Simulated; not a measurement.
# BAs: vibrational heat capacity

BAs, cubic, space group F4̄3m (No. 216); a = 4.732 Å. The phonons behind the curve were computed with LDA from the forces in 4 × 4 × 4 supercells with displaced atoms, at the computed lattice constants.

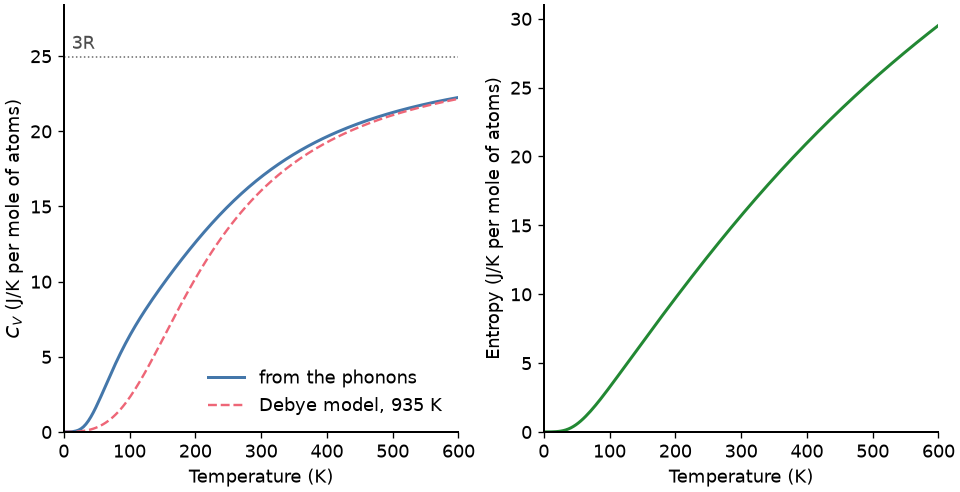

At 300 K the heat capacity is 17.0 J/K per mole of atoms, 68 % of the classical 3R = 24.9. It passes half of the classical value at 198 K. The highest phonon frequency is 741 cm⁻¹, which corresponds to 1066 K: far below that temperature the stiffest modes are hardly excited. The dashed line is a Debye model with 935 K, taken from the second moment of the spectrum. It departs most near 112 K, where it is 4.2 J/K lower than the sum over the computed modes. The vibrational entropy at 300 K is 15.7 J/K per mole of atoms. The calculation is harmonic and at constant volume, so a measured heat capacity at constant pressure lies somewhat higher at high temperature.

The run (finite-displacement phonons and thermal conductivity, LDA, BAs, 2 atoms in the unit cell, k-mesh 8×8×8, cutoff 420 eV, supercell 4×4×4, third-order supercell 4×4×4, dense mesh 23×23×23) took 5.4 min on 1 × NVIDIA GB200 with 18 threads of Arm Neoverse V2, shared host.
